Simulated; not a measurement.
## Single-point calculation of BBr3

The run: single-point calculation of BBr3 (P1, 16 atoms in the cell). Method and program: DFT PBE+D3(BJ), scalar-relativistic, plane waves, PAW, no spin polarisation.

The structure derives from an entry of the Crystallography Open Database. It belongs to a series of runs on one base structure; here: last frame at 2600 K on a finer mesh. Figures and captions count atoms from 1; the log counts them from 0 in places.

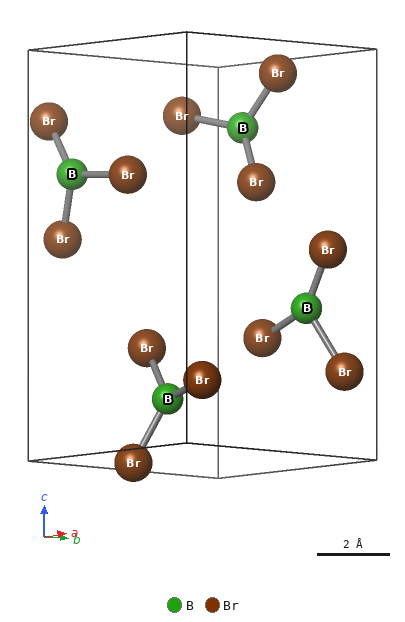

*The input geometry (ball-and-stick view of the cell of the calculation, seen at an oblique angle).*

Near neighbours in the crystal (not all of them lie inside the picture): B has 3 Br at 1.78 to 2.18 Å; Br has 1 B at 1.78 to 2.18 Å.

Results in brief

| quantity | value |
| --- | --- |
| outcome | converged |
| space group (tolerance 0.01 Å) | P1 (1) |
| electrons treated | 96 |
| free energy | −34029.2064 eV |
| Fermi energy | 1.840 eV |
| gap on the k-point mesh | 2.31 eV |
| pressure | −0.91 GPa |
| largest force (length of the vector) | 4.951 eV/Å |
| hardware | 4 threads of an x86-64 CPU, shared host |
| wall time | 13 s (CPU time 48 s) |
| peak memory | 1.3 GiB |

The input
```yaml
crystal:
  lattice:
    - [6.6379741632, 0.0, 0.0]
    - [0.0, 0.0, 7.0676090385]
    - [0.0, -11.4973085101, 0.0]
  atoms:
    - { symbol: B, position: [0.5400648461, 0.2829927616, 0.1394181218] }
    - { symbol: B, position: [0.0500631895, 0.1895622756, 0.703737195] }
    - { symbol: B, position: [0.9082514755, 0.7070818463, 0.3613462873] }
    - { symbol: B, position: [0.4707747354, 0.7357443683, 0.8208912134] }
    - { symbol: Br, position: [0.3654061981, 0.3192196309, 0.2721441346] }
    - { symbol: Br, position: [0.8546991827, 0.2295933234, 0.8425820818] }
    - { symbol: Br, position: [0.0295543098, 0.7185695372, 0.4992053066] }
    - { symbol: Br, position: [0.6505833836, 0.7714778135, 0.9469802321] }
    - { symbol: Br, position: [0.8020312678, 0.2471337242, 0.1724106625] }
    - { symbol: Br, position: [0.3546923654, 0.2280069566, 0.6908660367] }
    - { symbol: Br, position: [0.042792556, 0.7951384433, 0.2047768051] }
    - { symbol: Br, position: [0.6223337644, 0.6809854611, 0.6797312344] }
    - { symbol: Br, position: [0.4218330508, 0.2014300006, 0.9857103274] }
    - { symbol: Br, position: [0.9394357235, 0.2311536295, 0.551863925] }
    - { symbol: Br, position: [0.6335554982, 0.7039080361, 0.3007482924] }
    - { symbol: Br, position: [0.1549075296, 0.6800567373, 0.8619268366] }
basis:
  ecutwfc: 420
kpoints:
  mp_grid: { grid: [4, 4, 2] }
hamiltonian:
  xc: pbe
  dispersion: d3bj
scf:
  occupations: { method: fermi_dirac, width: 0.2241 }
output:
  forces: true
  stress: true
  eigenvalues: true
  populations: true
  write_density: true
  write_potential: true
  elf: true
  volumetric_format: npy
```

Command:
```bash
dft run input.yaml --threads 4 --pin off --max-ram 5120MiB --backend cpu --events-out ev --progress --plain --runs-dir out
```

Log
```
band count auto-derived: 70 (N_el = 96.0; filled up to band 48; 64 by the electrons, moments and atoms)
Engine: dft, x86_64-unknown-linux-gnu
Pseudopotentials: kind: paw
Pseudopotential: B, paw, valence charge 3, recommended cutoff 420 eV (normal), B.paw
Pseudopotential: Br, paw, valence charge 7, recommended cutoff 420 eV (normal), Br.paw
Functional definition: PBE
  parameter kappa = 0.804
  parameter beta = 0.06672455060314922
  exchange = pbe_x(kappa = kappa, mu = beta*pi^2/3)
  correlation = pbe_c(beta = beta)
Crystal: 16 atoms, lattice volume = 539.392 Å³
Basis set: ecut = 420 eV, 10523 PW (Γ), exchange–correlation on 90×96×160 points (8 copies of the dense FFT grid, shifted against one another)
Bands: 70, of which v1, the nominal top of the filled ones, is band 48 counted from 1 (47 counted from 0)
Symmetry: 1 space group operations
Space group: P1 (ITA 1), of the structure as read, at distance tolerance 8.1e-5 Å
k-points: 20 of 32 (time reversal used)
Non-local potential: B, projectors of the file, l = 0: 2, l = 1: 2, l = 2: 1
Non-local potential: Br, projectors of the file, l = 0: 2, l = 1: 2, l = 2: 2
PAW form: soft (Blöchl's): semilocal exchange-correlation on the pseudo side does not see the compensation charge
PAW one-centre angular grid: B, 110 points (default); XC on 64 Gauss nodes
PAW one-centre angular grid: Br, 110 points (default); XC on 64 Gauss nodes
Initial density: superposition of atomic densities (neutral atoms: chi_scale 0, normalization atom), corrected by the library's trained network
Initial wavefunctions: pseudopotential atomic-orbital guess
Functional: x = pbe(κ = 0.804, μ = 0.2195149727645171), c = pbe(β = 0.06672455060314922)
SCF iter   1: F=—  HF=-34029.201738 eV  |F-HF|=—  |Δ(HF+E_count)|=         —  Δρ=1.32e-3  dr2=1.48e-2  ethr=1.77e-3  ⟨swp⟩=8.8  Hψ=7740  notcnv=0
preconditioner: auto → Resta (q_TF=auto, 2.046 Å⁻¹)  ε∞=2.9  [insulator: Δε(μ)=2.425 eV  Ē_g=11.375 eV  σ=0.224 eV  W_gap=0.99  n_scr=70 (ndim 8)  ℏωp=15.7 eV  f_vac=0.108  D(μ)=0.08/eV (n_scr^D=0)  ε∞_Penn≈2.9]
SCF iter   2: F=—  HF=-34029.206694 eV  |F-HF|=—  |Δ(HF+E_count)|=   4.96e-3  Δρ=7.60e-4  dr2=6.86e-3  ethr=1.55e-5  ⟨swp⟩=2.7  Hψ=2796  notcnv=0
SCF iter   3: F=—  HF=-34029.206311 eV  |F-HF|=—  |Δ(HF+E_count)|=   3.83e-4  Δρ=3.56e-4  dr2=1.19e-3  ethr=7.14e-6  ⟨swp⟩=3.0  Hψ=2275  notcnv=0
SCF iter   4: F=—  HF=-34029.206394 eV  |F-HF|=—  |Δ(HF+E_count)|=   8.30e-5  Δρ=1.21e-4  dr2=1.98e-4  ethr=1.24e-6  ⟨swp⟩=2.0  Hψ=2352  notcnv=0
SCF iter   5: F=—  HF=-34029.206393 eV  |F-HF|=—  |Δ(HF+E_count)|=   8.34e-7  Δρ=4.52e-5  dr2=2.82e-5  ethr=2.06e-7  ⟨swp⟩=2.5  Hψ=2237  notcnv=0
SCF iter   6: F=—  HF=-34029.206432 eV  |F-HF|=—  |Δ(HF+E_count)|=   3.88e-5  Δρ=2.13e-5  dr2=6.31e-6  ethr=2.94e-8  ⟨swp⟩=2.0  Hψ=2073  notcnv=0
SCF iter   7: F=—  HF=-34029.206432 eV  |F-HF|=—  |Δ(HF+E_count)|=   1.90e-7  Δρ=5.53e-6  dr2=3.28e-7  ethr=6.57e-9  ⟨swp⟩=3.0  Hψ=2225  notcnv=0
SCF iter   8: F=-34029.206432 eV  HF=-34029.206432 eV  |F-HF|=5.76e-9  |Δ(HF+E_count)|=   1.43e-7  Δρ=1.67e-6  dr2=3.09e-8  ethr=1.04e-10  ⟨swp⟩=17.6  Hψ=11992  notcnv=0
SCF 1 converged in 8 iterations: F = -34029.206432 eV  dr2 = 3.09e-8
  greatest PAW one-centre occupation: 0.920 electrons in one spin orbital (limit 2), on the Br atom at site 5 (counted from 0), in its partial waves of l = 0
```

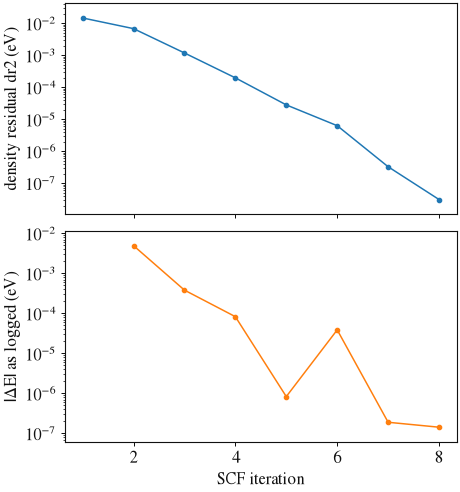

*Convergence of the self-consistent field: density residual dr2 and size of the energy change against the SCF iteration.*

The residual falls at every step.

```
SCF converged after 8 iterations
Free energy (F): -34029.206432 eV
Harris-Foulkes:  -34029.206432 eV  (|F-HF|=5.76e-9)
Internal energy: -34029.170806 eV  (E = F + TS)
E sigma→0 (E₀):  -34029.188619 eV
Entropy (-TS):   -0.035626 eV (-2.227 meV/atom)
Fermi energy:    1.840426 eV
--- Per-component energies (eV) ---
  E_band       = -480.071204
  E_kinetic    = 1763.045228
  E_local      = -3834.675776  (includes V_loc(G=0)·N_el)
  E_nonlocal   = 894.182926
  E_hartree    = 1110.246396
  E_xc         = -3284.785197
  E_vxc        = -1371.902617  (∫ρ·V_xc dr)
  E_paw        = -27275.458711  (= ΣΔE_a)
  E_vpaw       = -151.212801  (= ΣTr[D̂ρ^β])
  E_aug_tail   = -0.000011  (compensation charges beyond the density's cutoff)
  E_ewald      = -3399.220548
  E_disp       = -2.505114  (pairwise vdW)
  E_smearing   = -0.035626  (= −TS)
  E_closure    = 0.000000  (closes the sum)
  Σ components = -34029.206432   (vs F -34029.206432, Δ=0.00e0)
--- Forces (eV/Å), atoms counted from 1 ---
  atom   1  B     -2.70113105     0.73048064    -0.98708416
  atom   2  B      0.25431103    -0.56337172     1.66926008
  atom   3  B     -1.19548731     4.58447185     1.43589285
  atom   4  B     -0.94415258    -0.35558428    -1.20748848
  atom   5  Br    -0.43215903     0.44508888    -0.15095562
  atom   6  Br     1.91279108     1.74919054    -0.67168858
  atom   7  Br     0.94162716    -1.63286610    -0.18912892
  atom   8  Br    -0.40416668    -0.44146504    -0.03485584
  atom   9  Br     2.32508166    -0.02091548    -0.04649587
  atom  10  Br    -1.64015513    -0.65870616    -0.74397365
  atom  11  Br     0.79152496    -1.28210479    -0.56705716
  atom  12  Br    -1.24330221    -0.19942186     0.33689871
  atom  13  Br     0.24881392    -1.53187605     1.02598570
  atom  14  Br    -0.49425350    -0.14625411    -0.53437951
  atom  15  Br    -0.01993529    -1.61683458    -0.09949152
  atom  16  Br     2.60059693     0.94015268     0.76454709
  max |Σ_I F_I| component: 1.56e-5 eV/Å
--- Stress (GPa, compression-positive) ---
       -1.555645      -1.505849      -0.244778
       -1.505849      -1.687641      -0.276988
       -0.244778      -0.276988       0.526864
  P = ⅓ Tr σ = -0.9055 GPa (-9.055 kbar)
--- Band table (eV; the first three rows and the last of 20) ---
  k-point 0: bands = ["-15.1792", "-14.7735", "-14.5581", "-14.4464", "-13.9362", "-13.6565", "-13.5535", "-13.5007", "-13.3909", "-13.2092", "-13.0394", "-12.7622", "-6.1110", "-5.9445", "-5.8846", "-5.8080", "-4.0764", "-3.7167", "-3.5828", "-3.5316", "-3.4129", "-3.2686", "-3.2492", "-3.1548", "-3.0289", "-2.6164", "-2.6038", "-1.7070", "-1.5774", "-1.3714", "-1.3126", "-1.2602", "-1.1346", "-0.9652", "-0.9387", "-0.8479", "-0.6811", "-0.5960", "-0.5696", "-0.4452", "-0.4058", "-0.2755", "-0.2364", "-0.1989", "-0.0748", "0.0669", "0.1858", "0.6916", "3.0708", "3.2807", "3.5947", "3.8634", "4.5040", "4.8575", "5.3852", "5.6971", "6.1047", "6.3649", "6.5827", "7.0000", "7.0245", "7.2716", "7.3666", "7.5859", "7.7704", "7.9909", "8.3618", "8.5850", "8.6924", "8.8653"]
  k-point 1: bands = ["-15.1779", "-14.7770", "-14.5575", "-14.4449", "-13.9372", "-13.6572", "-13.5566", "-13.4906", "-13.3911", "-13.2136", "-13.0396", "-12.7625", "-6.0793", "-5.9253", "-5.9043", "-5.8476", "-4.0743", "-3.7224", "-3.5760", "-3.5267", "-3.4284", "-3.2830", "-3.2290", "-3.0898", "-3.0365", "-2.8938", "-2.2884", "-1.8557", "-1.4645", "-1.4014", "-1.2735", "-1.2015", "-1.1099", "-0.9830", "-0.9153", "-0.7892", "-0.7260", "-0.6481", "-0.5301", "-0.4961", "-0.3982", "-0.3436", "-0.2805", "-0.1631", "-0.1350", "0.0656", "0.1548", "0.6806", "3.0810", "3.2974", "3.5949", "3.8586", "4.5636", "4.9261", "5.4625", "5.8130", "6.0596", "6.4543", "6.5866", "6.7759", "6.8407", "7.1184", "7.3210", "7.7104", "7.8514", "8.1143", "8.5316", "8.7686", "8.8339", "8.9302"]
  k-point 2: bands = ["-15.1729", "-14.7691", "-14.5475", "-14.4611", "-13.9473", "-13.6562", "-13.5480", "-13.4996", "-13.3965", "-13.2121", "-13.0399", "-12.7617", "-6.1116", "-5.9548", "-5.8805", "-5.8120", "-4.0938", "-3.7024", "-3.5923", "-3.5453", "-3.4389", "-3.2644", "-3.2054", "-3.0528", "-2.9970", "-2.5277", "-2.4844", "-1.8991", "-1.5753", "-1.4353", "-1.3323", "-1.2428", "-1.1447", "-1.0512", "-0.9069", "-0.7964", "-0.6907", "-0.6325", "-0.5612", "-0.5134", "-0.3817", "-0.2968", "-0.2039", "-0.1788", "-0.0948", "0.0562", "0.1841", "0.6559", "3.0234", "3.3297", "3.5193", "3.8591", "4.5408", "4.9047", "5.4248", "5.7335", "6.1187", "6.4109", "6.6355", "7.0155", "7.1630", "7.3557", "7.4273", "7.6257", "7.7854", "8.0061", "8.2258", "8.4195", "8.4492", "8.8255"]
  k-point 19: bands = ["-15.1598", "-14.7379", "-14.5080", "-14.4498", "-13.9436", "-13.6698", "-13.5749", "-13.5061", "-13.4203", "-13.2349", "-13.1021", "-12.7877", "-6.0577", "-5.8461", "-5.7793", "-5.7691", "-4.0037", "-3.7240", "-3.6246", "-3.5251", "-3.3291", "-3.1968", "-3.0809", "-2.9926", "-2.6478", "-2.4419", "-2.2899", "-2.2412", "-1.6488", "-1.5877", "-1.4662", "-1.3803", "-1.2763", "-1.1094", "-0.9824", "-0.9505", "-0.7966", "-0.7516", "-0.6499", "-0.5796", "-0.5276", "-0.4396", "-0.3160", "-0.1414", "-0.0241", "0.0717", "0.1816", "0.5575", "3.1140", "3.4746", "3.5295", "3.8964", "4.7899", "4.9131", "5.5425", "5.8986", "5.9864", "6.4925", "6.5392", "6.9045", "7.1756", "7.2688", "7.6406", "7.8116", "7.9077", "8.0090", "8.1807", "8.3608", "8.5462", "8.6018"]
--- Löwdin populations: 16 sites ---
  site symbol       q [e]
     0      B      3.1937
     1      B      3.1171
     2      B      3.1686
     3      B      3.1247
     4     Br      6.9047
     5     Br      6.9358
     6     Br      6.6890
     7     Br      6.8155
     8     Br      6.7567
     9     Br      6.9359
    10     Br      7.0556
    11     Br      6.8797
    12     Br      6.9459
    13     Br      6.8731
    14     Br      6.8831
    15     Br      7.0328
  spilling = 0.007167 (of n_electrons = 96.000000)
```

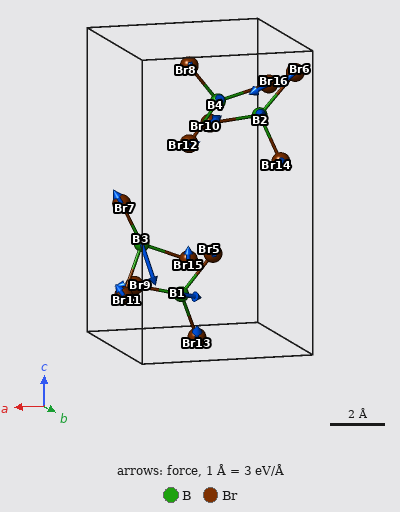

*Forces on the atoms as blue arrows (ball-and-stick view of the cell of the calculation, seen at an oblique angle; atoms are numbered from 1 in the order of the input).*

The largest act on B3 (4.95 eV/Å); B1 (2.97 eV/Å); Br16 (2.87 eV/Å); Br6 (2.68 eV/Å), among others. The geometry is not a stationary point of this energy.

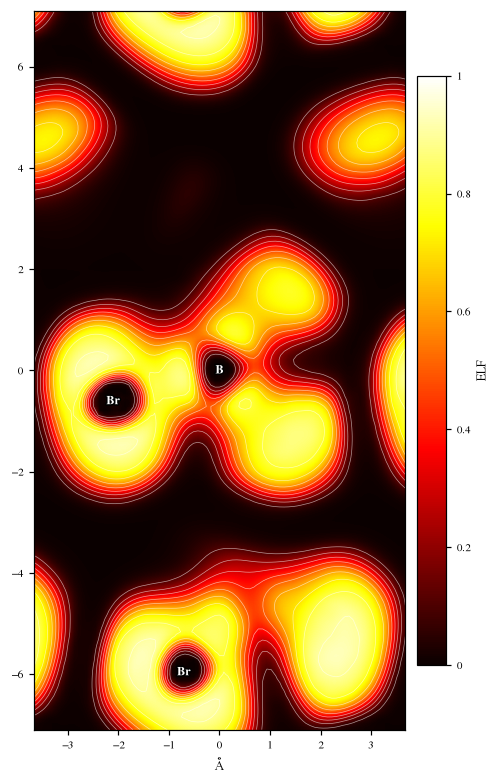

*Electron localisation function on the (011) plane of the conventional cell.*

The section cuts through B and Br sites. Core electrons are frozen (PAW), so the fields are smoothed inside the atomic spheres.

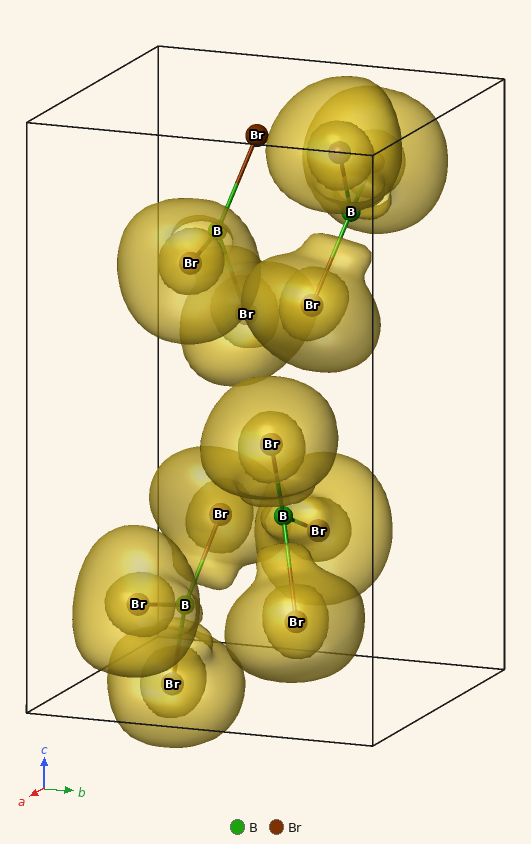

*Isosurface of the electron localisation function at 0.75 (yellow), seen slightly off an axis. Core shells and regions of very low density are left out. Sticks mark near contacts. The outline is the cell set on symmetry axes.*

B–Br (1.89 Å): the ELF peaks at about 0.90 between the atoms, which marks a polar covalent bond.
